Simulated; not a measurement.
# Cost against accuracy in the optics of AuI (model structure)

Settings are changed, step by step, from a base run on AuI (model structure). The structure is a model built here, which may or may not match a known phase.

Main program and level: unnamed code; DFT, PBE, plane-wave PAW, default files, scalar-relativistic, independent-particle optical response without local fields.

## Step 1: The starting structure

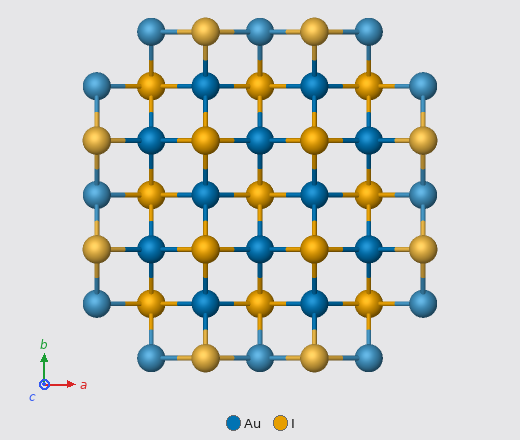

The cell as given, from above (gold blue, iodine orange). 2×2×1 cells are drawn. Some periodic images of atoms are drawn too.

The cell holds 4 atoms: 2 Au and 2 I. Cell: a = 4.449 Å, b = 4.449 Å, c = 30.795 Å, α = 90.0°, β = 90.0°, γ = 90.0°. All Ag replaced by Au in a single layer of AgI. Vacuum lies along c. The height across the vacuum is the one that the program set for its solve, not the one typed.

## Step 2: Relaxation

The structure was built or cut out here, so it is relaxed before any spectrum is computed.

This step: DFT, PBE, plane-wave PAW, default files, scalar-relativistic, relaxation.

The input, input.yaml:

```yaml
crystal:
  lattice:
    - [4.44937324, 0.0, 0.0]
    - [0.0, 4.44937324, 0.0]
    - [0.0, 0.0, 19.6]
  atoms:
    - { symbol: Au, position: [0.5, 0.0, 0.5] }
    - { symbol: Au, position: [0.0, 0.5, 0.5] }
    - { symbol: I, position: [0.0, 0.0, 0.41078256] }
    - { symbol: I, position: [0.5, 0.5, 0.58921744] }
  periodic: [true, true, false]
kpoints:
  mp_grid: { grid: [6, 6, 1] }
scf:
  occupations: { method: fermi_dirac, width: 0.05 }
hamiltonian:
  xc: pbe
  pseudopotentials: { kind: paw }
output:
  forces: true
  stress: true
relax:
  f_tol: 0.02
  max_steps: 50
  cell: {}
```

Launch:

```
dft run input.yaml --threads 4 --pin off --max-ram 8192MiB --backend cpu --events-out ev --progress --plain --runs-dir out
```

Numbers of over 12 decimals in the logs are rounded to 6 here.

The program printed:

```text
[...]
F+E_penalty+E_count = -41324.07617376 eV   max|allowed force component| = 5.544e-3 eV/Å   (the final SCF, on the basis selected at the relaxed cell)
  cell:  # Å, volume = 547.8035 Å³
    - [4.217691, 0, 0.0]
    - [0, 4.217691, 0.0]
    - [0.0, 0.0, 30.794647296]
  atoms:
    - { symbol: Au, position: [0.500000, 0, 0.318237] }
    - { symbol: Au, position: [0, 0.500000, 0.318237] }
    - { symbol: I, position: [0, 0, 0.251498] }
    - { symbol: I, position: [0.500000, 0.500000, 0.384976] }
[key lines of the parts left out:]
SCF converged after 7 iterations
Free energy (F): -41324.076174 eV
Fermi energy:    -4.704046 eV
P = ½ c Tr σ = -0.0337 N/m
```

Run time: 29 s. Hardware: 4 threads of Intel Xeon Platinum 8488C (Sapphire Rapids), shared host; peak memory 1.2 GiB; 89 s of CPU time.

With the open boundary the program solves in a cell lengthened to 30.8 Å along the normal; volumes below are of that cell.

Relaxation path:

```
step  energy less that of the first step (eV)  largest force component (eV/Å)  volume (Å³)
   1                                   0.0000                          0.9089       609.64
   2                                  -0.1118                          0.2555       612.26
   3                                  -0.1486                          0.0375       598.61
   4                                  -0.1856                          0.1825       564.62
   5                                  -0.1977                          0.0708       550.39
   6                                  -0.1990                          0.0060       547.80
  7*                                  -0.1968                          0.0055       547.80
```

Relaxation steps marked * repeat the geometry before them on a plane-wave basis chosen anew for their cell, so energy and pressure can jump there.

Forces are held to the 16 operations that the run works with; a distortion that breaks them can't arise in this run.

| cell as run | before | after | change |
| --- | --- | --- | --- |
| a (Å) | 4.449 | 4.218 | -5.2 % |
| b (Å) | 4.449 | 4.218 | -5.2 % |

The atoms that moved most (Å, along periodic axes as changes of fractional coordinates times the final cell, across vacuum about the mean position):

```
atom     dx     dy      dz  length
  I3  0.000  0.000  -0.307   0.307
  I4  0.000  0.000   0.307   0.307
```

Final coordinates:

```cif
data_structure
_symmetry_space_group_name_H-M 'P 1'
_symmetry_Int_Tables_number 1
_cell_length_a 4.2177
_cell_length_b 4.2177
_cell_length_c 30.7946
_cell_angle_alpha 90.000
_cell_angle_beta 90.000
_cell_angle_gamma 90.000
_cell_volume 547.80
loop_
_atom_site_label
_atom_site_type_symbol
_atom_site_fract_x
_atom_site_fract_y
_atom_site_fract_z
_atom_site_occupancy
Au1 Au 0.50000 0.00000 0.31824 1
Au2 Au 0.00000 0.50000 0.31824 1
I3 I 0.00000 0.00000 0.25150 1
I4 I 0.50000 0.50000 0.38498 1
```

The relaxation ends with a largest force component of 0.0055 eV/Å.

## Step 3: Spectrum

With the density converged, the vertical transitions are summed over the zone.

This step: DFT, PBE, plane-wave PAW, default files, scalar-relativistic, independent-particle optical response without local fields.

The input, input.yaml:

```yaml
crystal:
  lattice:
    - [4.2176912722, 0.0, 0.0]
    - [0.0, 4.2176912722, 0.0]
    - [0.0, 0.0, 19.11]
  atoms:
    - { symbol: Au, position: [0.5, 0.0, 0.5] }
    - { symbol: Au, position: [0.0, 0.5, 0.5] }
    - { symbol: I, position: [0.0, 0.0, 0.3924541474] }
    - { symbol: I, position: [0.5, 0.5, 0.6075458526] }
kpoints:
  mp_grid: { grid: [6, 6, 1] }
scf:
  occupations: { method: fixed }
hamiltonian:
  xc: pbe
  pseudopotentials: { kind: paw }
output:
  optics:
    e_range: [0, 12]
    de: 0.05
    sigma: 0.05
    nscf_kmesh: { grid: [12, 12, 1] }
    bands: { spectra_wanted_up_to: 12 }
```

The program printed:

```text
[...]
Crystal: 4 atoms, lattice volume = 339.946 Å³
Basis set: ecut = 420 eV, 6563 PW (Γ)
Bands: 44, of which v1, the nominal top of the filled ones, is band 36 counted from 1 (35 counted from 0)
[...]
k-points: 10 of 36
[...]
SCF 1 converged in 10 iterations: F = -41324.076163 eV  dr2 = 2.72e-12
[...]
SCF converged after 10 iterations
Free energy (F): -41324.076163 eV
[...]
Fermi energy:    -0.118079 eV
[...]
(head of the table of spectra)
# eps_inf(xx yy zz) = 3.703087 3.703087 3.639284
# eps_inf_bands = all
# eps_inf_summed_bands(xx yy zz) = 3.604389 3.604389 3.542819
# eps_inf_completed(xx yy zz) = 3.703087 3.703087 3.639284
# k_sum = mesh_cells
# eps2_relative_error = 0.0006
# eps_inf_relative_error = 0.0038
# f_sum_n_eff(xx yy zz) = 28.670267 28.670267 28.976679 of n_electrons = 72.000000
# f_sum_n_eff_momentum_only(xx yy zz) = 19.281326 19.281326 19.745558
# n_bands = 86
# n_bands_set_by = photon_energy
# valid_up_to_ev = 17.085694
# evaluated_top_ev = 122.950000
# all_electron_strengths = true
# band_completion = completed
# lanczos_steps = 11
# wanted_up_to_ev = 12.000000
# change_inside_cells = 0.0010 (estimated)
```

Run time: 40 s. Hardware: 4 threads; peak memory 1.8 GiB.

This step gave:

| Item | Value |
| --- | --- |
| static polarisability along x | 4.111 Å |
| onset (0.5 % absorbance, or the direct gap if higher) | 1.007 eV |
| strongest absorbance peak | 5.811 eV |
| peak absorbance | 25.64 % |
| least direct gap on the mesh | 1.007 eV |
| bands summed | 86 |
| spectra valid up to | 17.09 eV |
| program's estimate of the k-sum error in Im epsilon | 0.06 % |
| electrons in the f-sum | 28.67 |

The absorbance of the free sheet, E ∥ x or y has structure finer than the step of the table below, so its rows give means over 0.5 eV, whole bins alone (the curve runs from 0 to 12 eV). Peaks (eV: height): 3.75: 7.83, 4.45: 14.1, 5.80: 25.6.

Table of absorbance of the free sheet, E ∥ x or y by photon energy; means over each step:

```
photon energy (eV)  absorbance of the free sheet, E ∥ x or y (%)
               0.5                                             0
               1.0                                         0.764
               1.5                                          1.62
               2.0                                          1.97
               2.5                                         0.808
               3.0                                          2.74
               3.5                                          5.22
               4.0                                          6.15
               4.5                                          10.7
               5.0                                          12.5
               5.5                                          15.9
               6.0                                          21.2
               6.5                                          17.5
               7.0                                          13.0
               7.5                                          9.19
               8.0                                          7.35
               8.5                                          6.76
               9.0                                          7.45
               9.5                                          6.86
              10.0                                          7.34
              10.5                                          7.65
              11.0                                          7.18
              11.5                                          6.88
```

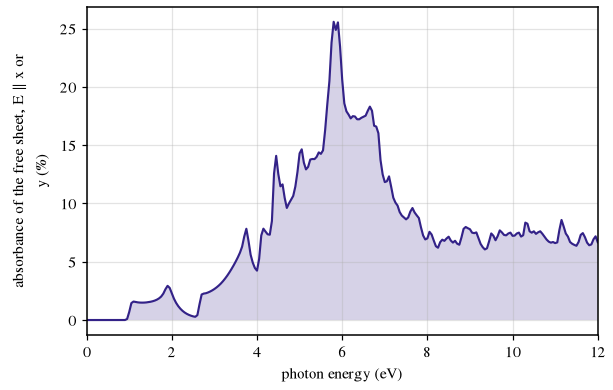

Absorbance of the free sheet, E ∥ x or y, plotted against photon energy.

## Step 4: Coarser mesh, 4×4×1

A change of the response mesh tests the sum over the zone.

input.yaml, as its differences from that of step 3:

```diff
@@ -22,3 +22,3 @@
     sigma: 0.05
-    nscf_kmesh: { grid: [12, 12, 1] }
+    nscf_kmesh: { grid: [4, 4, 1] }
     bands: { spectra_wanted_up_to: 12 }
```

The program printed:

```text
[...]
Crystal: 4 atoms, lattice volume = 339.946 Å³
Basis set: ecut = 420 eV, 6563 PW (Γ)
Bands: 44, of which v1, the nominal top of the filled ones, is band 36 counted from 1 (35 counted from 0)
[...]
k-points: 10 of 36
[...]
SCF 1 converged in 10 iterations: F = -41324.076163 eV  dr2 = 2.72e-12
[...]
SCF converged after 10 iterations
Free energy (F): -41324.076163 eV
[...]
Fermi energy:    -0.118079 eV
[...]
(head of the table of spectra)
# eps_inf(xx yy zz) = 3.704798 3.704798 3.640490
# eps_inf_bands = all
# eps_inf_summed_bands(xx yy zz) = 3.605904 3.605904 3.543581
# eps_inf_completed(xx yy zz) = 3.704798 3.704798 3.640490
# k_sum = mesh_cells
# eps2_relative_error = 0.0040
# eps_inf_relative_error = 0.0043
# f_sum_n_eff(xx yy zz) = 28.719617 28.719617 29.008765 of n_electrons = 72.000000
# f_sum_n_eff_momentum_only(xx yy zz) = 19.287725 19.287725 19.751880
# n_bands = 86
# n_bands_set_by = photon_energy
# valid_up_to_ev = 17.140349
# evaluated_top_ev = 123.000000
# all_electron_strengths = true
# band_completion = completed
# lanczos_steps = 13
# wanted_up_to_ev = 12.000000
# change_inside_cells = 0.0037 (estimated)
```

The job ended after 14 s (4 threads; peak memory 1.4 GiB; 49 s of CPU time).

This step gave:

* static polarisability along x: 4.113 Å
* strongest absorbance peak: 5.814 eV
* peak absorbance: 25.65 %
* spectra valid up to: 17.14 eV
* program's estimate of the k-sum error in Im epsilon: 0.4 %
* electrons in the f-sum: 28.72

The absorbance of the free sheet has structure finer than the step of the table below, so its rows give means over 0.5 eV, whole bins alone (the curve runs from 0 to 12 eV). Peaks (eV: height): base run 3.75: 7.83, 4.45: 14.1, 5.80: 25.6; coarser mesh, 4×4×1 3.75: 7.79, 4.45: 14.1, 5.80: 25.6.

The runs together. Absorbance of the free sheet against photon energy; means over each step:

```csv
photon energy (eV),base run (%),"coarser mesh, 4×4×1 (%)"
0.5,0,0
1.0,0.764,0.762
1.5,1.62,1.62
2.0,1.97,1.97
2.5,0.808,0.816
3.0,2.74,2.75
3.5,5.22,5.22
4.0,6.15,6.16
4.5,10.7,10.7
5.0,12.5,12.6
5.5,15.9,15.9
6.0,21.2,21.2
6.5,17.5,17.6
7.0,13.0,13.0
7.5,9.19,9.22
8.0,7.35,7.36
8.5,6.76,6.78
9.0,7.45,7.45
9.5,6.86,6.87
10.0,7.34,7.33
10.5,7.65,7.67
11.0,7.18,7.17
11.5,6.88,6.89
```

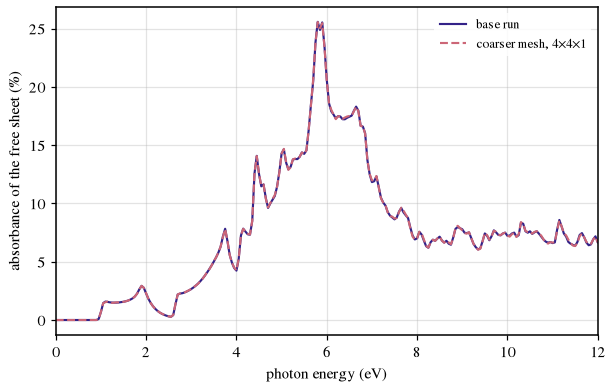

Absorbance of the free sheet against photon energy.

The static polarisability stays at 4.11 Å, the least direct gap stays at 1.01 eV, the onset stays at 1.01 eV and the strongest peak stays at 5.81 eV, in 34 % of the base run's time.

## Step 5: Sum at the mesh points, 11×11×1

Without k·p interpolation the sum runs over the mesh points alone, as most programs do it; it is cheaper and noisier.

input.yaml, as its differences from that of step 4:

```diff
@@ -22,3 +22,4 @@
     sigma: 0.05
-    nscf_kmesh: { grid: [4, 4, 1] }
+    nscf_kmesh: { grid: [11, 11, 1] }
+    kdotp_interpolation: "off"
     bands: { spectra_wanted_up_to: 12 }
```

The program printed:

```text
[...]
Crystal: 4 atoms, lattice volume = 339.946 Å³
Basis set: ecut = 420 eV, 6563 PW (Γ)
Bands: 44, of which v1, the nominal top of the filled ones, is band 36 counted from 1 (35 counted from 0)
[...]
k-points: 10 of 36
[...]
SCF 1 converged in 10 iterations: F = -41324.076163 eV  dr2 = 2.72e-12
[...]
SCF converged after 10 iterations
Free energy (F): -41324.076163 eV
[...]
Fermi energy:    -0.118079 eV
[...]
(head of the table of spectra)
# eps_inf(xx yy zz) = 3.719195 3.719195 3.639242
# eps_inf_bands = all
# eps_inf_summed_bands(xx yy zz) = 3.620460 3.620460 3.542834
# eps_inf_completed(xx yy zz) = 3.719195 3.719195 3.639242
# k_sum = mesh_points (output.optics.kdotp_interpolation: off)
# eps_inf_relative_error = 0.0044
# f_sum_n_eff(xx yy zz) = 28.678353 28.678353 28.977943 of n_electrons = 72.000000
# f_sum_n_eff_momentum_only(xx yy zz) = 19.284526 19.284526 19.754953
# n_bands = 86
# n_bands_set_by = photon_energy
# valid_up_to_ev = 17.137104
# evaluated_top_ev = 122.850000
# all_electron_strengths = true
# band_completion = completed
# lanczos_steps = 11
# wanted_up_to_ev = 12.000000
```

Wall time 20 s (4 threads); peak memory 1.3 GiB.

Numbers from this step:

```
static polarisability along x : 4.135 Å
electrons in the f-sum        : 28.68
```

The sum runs over mesh points 0.14 Å⁻¹ apart with no interpolation, so peaks are partly noise of the mesh and static values carry its error.

The absorbance of the free sheet has structure finer than the step of the table below, so its rows give means over 0.5 eV, whole bins alone (the curve runs from 0 to 12 eV). Peaks (eV: height): base run 3.75: 7.83, 4.45: 14.1, 5.80: 25.6; sum at the mesh points, 11×11×1 4.55: 16.4, 5.05: 16.7, 5.35: 19.9, 5.80: 26.1, 6.15: 21.6, 6.70: 21.7, 6.95: 15.5.

The runs together. Table of absorbance of the free sheet by photon energy; means over each step:

| photon energy (eV) | base run (%) | sum at the mesh points, 11×11×1 (%) |
| --- | --- | --- |
| 0.5 | 0 | 0 |
| 1.0 | 0.764 | 0.830 |
| 1.5 | 1.62 | 1.62 |
| 2.0 | 1.97 | 1.99 |
| 2.5 | 0.808 | 0.716 |
| 3.0 | 2.74 | 2.26 |
| 3.5 | 5.22 | 5.80 |
| 4.0 | 6.15 | 5.94 |
| 4.5 | 10.7 | 10.6 |
| 5.0 | 12.5 | 12.2 |
| 5.5 | 15.9 | 16.0 |
| 6.0 | 21.2 | 21.6 |
| 6.5 | 17.5 | 17.3 |
| 7.0 | 13.0 | 12.1 |
| 7.5 | 9.19 | 9.97 |
| 8.0 | 7.35 | 6.97 |
| 8.5 | 6.76 | 6.76 |
| 9.0 | 7.45 | 7.21 |
| 9.5 | 6.86 | 7.20 |
| 10.0 | 7.34 | 7.27 |
| 10.5 | 7.65 | 7.30 |
| 11.0 | 7.18 | 7.48 |
| 11.5 | 6.88 | 6.73 |

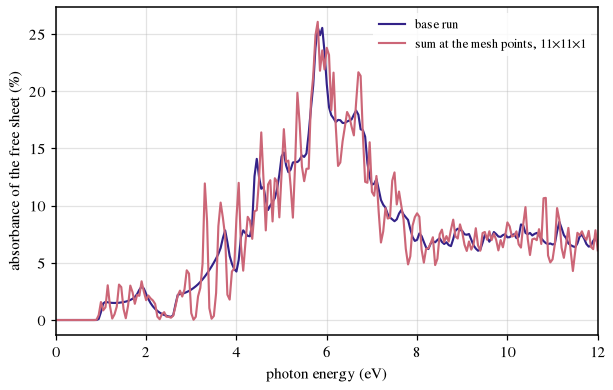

Absorbance of the free sheet, plotted against photon energy.

The static polarisability goes from 4.11 to 4.14 Å and the least direct gap stays at 1.01 eV, in 51 % of the base run's time.

## Step 6: The ladder

Times are for 4 threads of Intel Xeon Platinum 8488C (Sapphire Rapids), shared host. Results by setting:

```
no.                                                run  static polarisability along x (Å)  least direct gap on the mesh (eV)  time  memory (GiB)
  1                                           spectrum                              4.111                              1.007  40 s           1.8
  2                                coarser mesh, 4×4×1                              4.113                              1.007  14 s           1.4
  3  sum at the mesh points, 11×11×1 (k not converged)                              4.135                              1.007  20 s           1.3
```

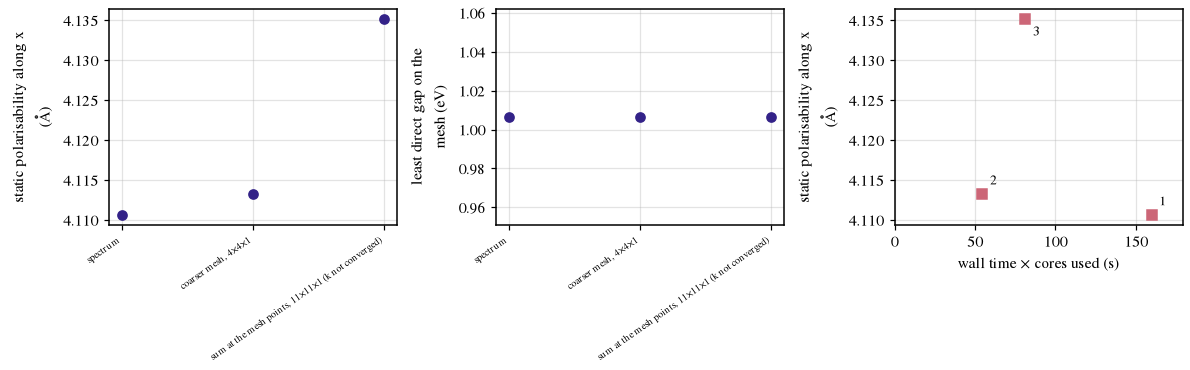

The series as plots; the last panel sets the first result against cost, with the runs numbered as in the table.

## Step 7: Results

| Quantity | Value |
| --- | --- |
| static polarisability along x | 4.11 Å |
| onset (0.5 % absorbance, or the direct gap if higher) | 1.01 eV |
| strongest absorbance peak | 5.81 eV |
| peak absorbance | 25.6 % |

The static polarisability changes by under 1 % in “sum at the mesh points, 11×11×1” and “coarser mesh, 4×4×1”. In the base run the highest peak of the absorbance is 25.6 % of normally incident light, at 5.81 eV (E ∥ x, up to 12 eV). Excitons and phonon-assisted transitions are missing, and so are local fields; PBE gaps are as a rule too small, which pulls the onset down and the polarisability up. In the base run ε includes the program's bounded estimate of what the bands above those summed add. Spin-orbit coupling is left out although heavy atoms are present. In the base run the cell is 19.1 Å high, and the in-plane polarisability is (ε − 1) times that height over 4π; a run in another cell uses its own height.

[Logs are printed without paths, hosts, clocks, repeated set-up lines and the standing remarks that a program may print on its own settings, such as how far it seeks lower states.]

[Hosts, paths, dates, database ids (printed as entryN), source tags and the programs' standing remarks are cut or masked in the printed files.]
